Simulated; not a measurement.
# How the lattice of Sr takes up heat

Sr (space group Im3̄m, No. 229), a = 4.665 Å. The phonons behind the curve were computed with PBEsol by linear response on a 4 × 4 × 4 mesh of wavevectors (a plane-wave cutoff of 420 eV and 12 × 12 × 12 k-points), at the computed lattice constants.

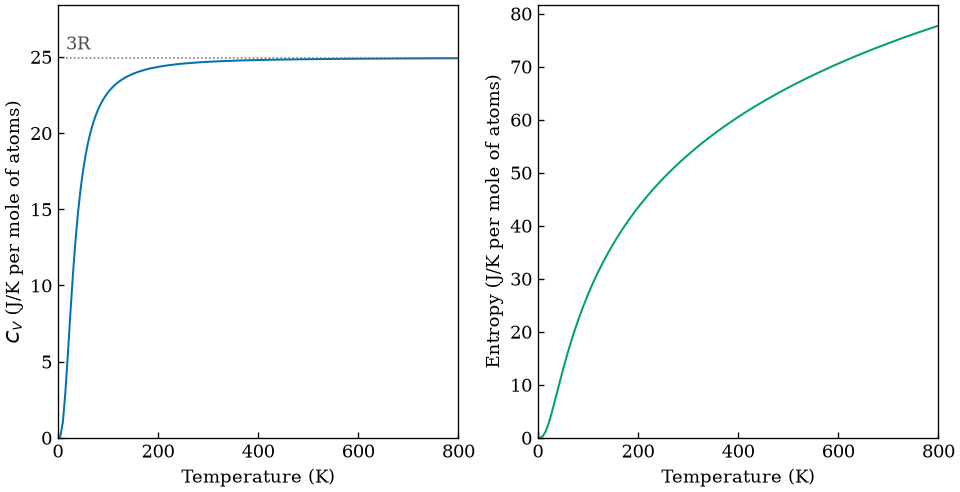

At 300 K the heat capacity is 24.7 J/K per mole of atoms, 99 % of the classical 3R = 24.9. It passes half of the classical value at 34 K. The highest phonon frequency is 108 cm⁻¹, which corresponds to 155 K: far below that temperature the stiffest modes are hardly excited. The vibrational entropy at 300 K is 53.4 J/K per mole of atoms. All of this is harmonic, at constant volume.

This is not the usual form of Sr, which has the space group Fm3̄m.

Cost of the run (DFPT phonons, PBEsol, Sr, 1 atom, k-mesh 12×12×12, cutoff 420 eV, q-mesh 4×4×4): 64 s of wall time on 4 threads of Arm Neoverse V2, shared host.
